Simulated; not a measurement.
# Cf⁺: atomic calculation

The californium ion Cf⁺ in the configuration [Rn] 5f10 6d1 (5f5/2: 6, 5f7/2: 4, 6d3/2: 1). Computed at this level: Dirac Kohn-Sham, relativistic LDA (MacDonald-Vosko exchange, VWN5 correlation), spin-unpolarised, spherical densities, finite nucleus (the in-house radial solver).

**The input**
```
Z 98
configuration [Rn] 5f6 5f4 6d1 6d0
relativity Dirac
functional lda_x_rel,vwn5
spin unpolarised
j_filling energy
nucleus finite rms 5.8435 fm
c 137.035999084
```

Energies in input and log are in hartree, lengths in bohr (the nuclear radius in fm).

Hardware: 1 CPU thread, shared host.

**Output**
```
1s1/2   1   2.0000       -4924.69538401
2s1/2   1   2.0000        -943.46358946
2p1/2   1   2.0000        -913.22397162
2p3/2   1   4.0000        -722.97734043
3s1/2   1   2.0000        -243.21287420
3p1/2   1   2.0000        -229.11967083
3p3/2   1   4.0000        -184.49495111
3d3/2   1   4.0000        -162.21266498
3d5/2   1   6.0000        -153.44242111
4s1/2   1   2.0000         -64.27805587
4p1/2   1   2.0000         -57.73752070
4p3/2   1   4.0000         -45.71665660
4d3/2   1   4.0000         -35.32346065
4d5/2   1   6.0000         -33.15145939
4f5/2   1   6.0000         -19.38533048
4f7/2   1   8.0000         -18.78724765
5s1/2   1   2.0000         -14.78033550
5p1/2   1   2.0000         -12.10070511
5p3/2   1   4.0000          -9.02421106
5d3/2   1   4.0000          -5.08690928
5d5/2   1   6.0000          -4.62707369
5f5/2   1   6.0000          -0.38470695
5f7/2   1   4.0000          -0.32547012
6s1/2   1   2.0000          -2.23918864
6p1/2   1   2.0000          -1.45261833
6p3/2   1   4.0000          -0.98578178
6d3/2   1   1.0000          -0.23347115
6d5/2   1   0.0000          -0.21328974
Etot -32973.43947740265
Ekin 41629.39349411159
Encl -86355.68657718267
Eh 12189.102828827019
Exc -436.2492231585826
err 6.883357703409256e-09
it 16
```

**Orbitals**

| orbital | occupation | energy (eV) | ⟨r⟩ (bohr) | outer maximum (bohr) |
| --- | --- | --- | --- | --- |
| 1s | 2 | −134007.8 | 0.01247 | 0.00726 |
| 2s | 2 | −25673.0 | 0.05143 | 0.0442 |
| 2p1/2 | 2 | −24850.1 | 0.04124 | 0.0309 |
| 2p3/2 | 4 | −19673.2 | 0.05225 | 0.0406 |
| 3s | 2 | −6618.2 | 0.1342 | 0.125 |
| 3p1/2 | 2 | −6234.7 | 0.1255 | 0.115 |
| 3p3/2 | 4 | −5020.4 | 0.1452 | 0.134 |
| 3d3/2 | 4 | −4414.0 | 0.1246 | 0.103 |
| 3d5/2 | 6 | −4175.4 | 0.1303 | 0.108 |
| 4s | 2 | −1749.1 | 0.2898 | 0.277 |
| 4p1/2 | 2 | −1571.1 | 0.2868 | 0.273 |
| 4p3/2 | 4 | −1244.0 | 0.3249 | 0.309 |
| 4d3/2 | 4 | −961.200 | 0.3188 | 0.295 |
| 4d5/2 | 6 | −902.097 | 0.3298 | 0.306 |
| 4f5/2 | 6 | −527.502 | 0.3133 | 0.255 |
| 4f7/2 | 8 | −511.227 | 0.3186 | 0.260 |
| 5s | 2 | −402.193 | 0.5915 | 0.566 |
| 5p1/2 | 2 | −329.277 | 0.6101 | 0.578 |
| 5p3/2 | 4 | −245.561 | 0.6908 | 0.652 |
| 5d3/2 | 4 | −138.422 | 0.7587 | 0.692 |
| 5d5/2 | 6 | −125.909 | 0.7867 | 0.715 |
| 6s | 2 | −60.931 | 1.312 | 1.19 |
| 6p1/2 | 2 | −39.528 | 1.468 | 1.30 |
| 6p3/2 | 4 | −26.824 | 1.751 | 1.51 |
| 5f5/2 | 6 | −10.468 | 1.181 | 0.864 |
| 5f7/2 | 4 | −8.856 | 1.233 | 0.883 |
| 6d3/2 | 1 | −6.353 | 3.002 | 2.24 |
| 6d5/2 | 0 | −5.804 | 3.215 | 2.40 |

**Slater integrals of the outer shells (hartree)**

```csv
integral,value
"F0(6d3/2,6d3/2)",0.3033
"F2(6d3/2,6d3/2)",0.1533
"F4(6d3/2,6d3/2)",0.0991
"F0(6d3/2,5f7/2)",0.3877
"F2(6d3/2,5f7/2)",0.1141
"F4(6d3/2,5f7/2)",0.0589
"G1(6d3/2,5f7/2)",0.0729
"G3(6d3/2,5f7/2)",0.0505
"G5(6d3/2,5f7/2)",0.0369
"F0(6d3/2,5f5/2)",0.3898
"F2(6d3/2,5f5/2)",0.1105
"F4(6d3/2,5f5/2)",0.0560
"G1(6d3/2,5f5/2)",0.0654
"G3(6d3/2,5f5/2)",0.0463
"G5(6d3/2,5f5/2)",0.0341
"F0(6d3/2,6p3/2)",0.3690
"F2(6d3/2,6p3/2)",0.1641
"G1(6d3/2,6p3/2)",0.1810
"G3(6d3/2,6p3/2)",0.1109
"F0(6d3/2,6d5/2)",0.2927
```

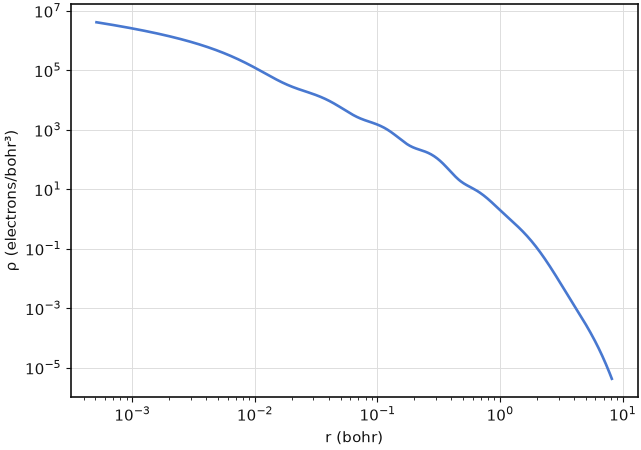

*The electron density ρ(r) on a logarithmic scale.*

The density falls from 4.1×10⁶ electrons/bohr³ at the inner end (r = 0.00051 bohr) to 0.001 at r = 4.15 bohr, a common measure of the size of an atom or ion. The highest occupied orbital, 6d3/2 (⟨r⟩ = 3.00 bohr, −6.35 eV), is also the most diffuse and sets the fall-off far out: over the last part drawn ln ρ falls by 1.3 per bohr, against 2√(−2ε) = 1.4 for the pure exponential. The steps in the slope mark the shells; the radial density has its minima at 0.017, 0.068 and 0.19 bohr.

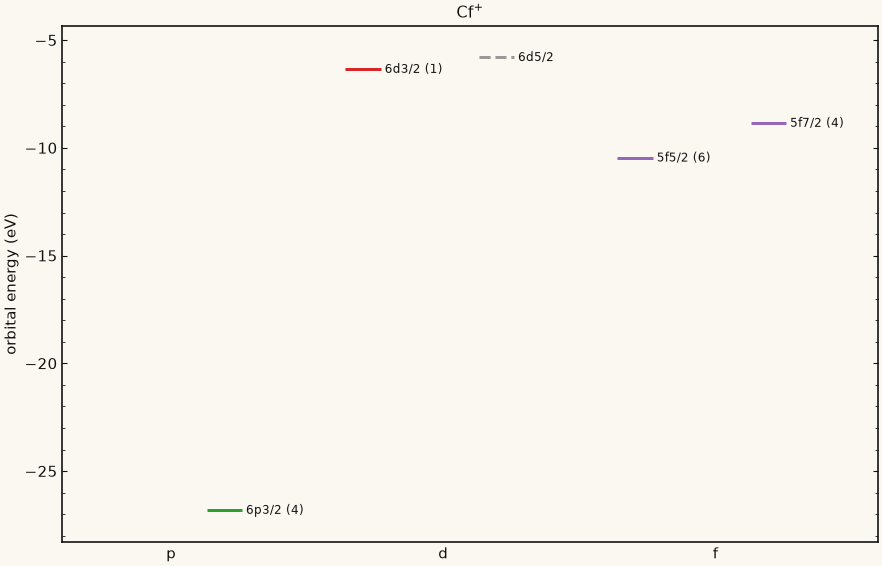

*The outer levels are drawn by angular momentum (occupations in brackets, the lower j at the left of each column, empty levels dashed).*

The highest occupied level is 6d3/2 at −6.35 eV. From the top down the occupied levels run 6d3/2 (−6.35 eV), 5f7/2 (−8.86 eV), 5f5/2 (−10.5 eV), 6p3/2 (−26.8 eV). The lowest empty level drawn is 6d5/2 at −5.80 eV. Spin-orbit splittings: 6d 0.549 eV, 5f 1.61 eV.

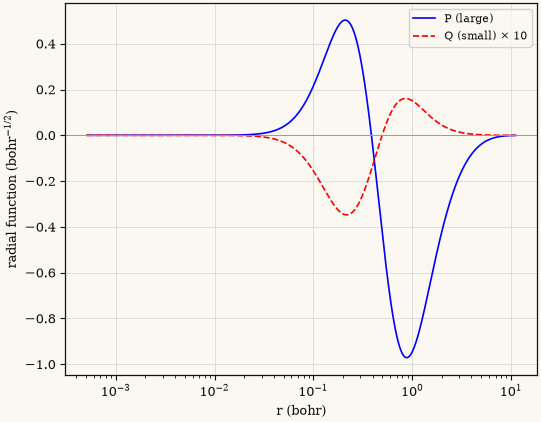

*The large and small radial components of the 5f7/2 spinor.*

The spinor has κ = −4: the large component has l = 3 and 1 radial node (r = 0.388 bohr), the small one has l = 4. The small component carries 0.043 % of the norm; ⟨r⟩ = 1.23 bohr and the eigenvalue is −8.86 eV.

**Results in brief**

- outcome: converged
- total energy: −32973.4395 hartree
- kinetic energy: 41629.3935 hartree
- electron–nucleus energy: −86355.6866 hartree
- Hartree energy: 12189.1028 hartree
- exchange–correlation energy: −436.249223 hartree
- radius at density 0.001 e/bohr³: 4.15 bohr
- SCF iterations: 16

Timing: the run behind this needed 0.49 s of wall time on one thread (processor not recorded).
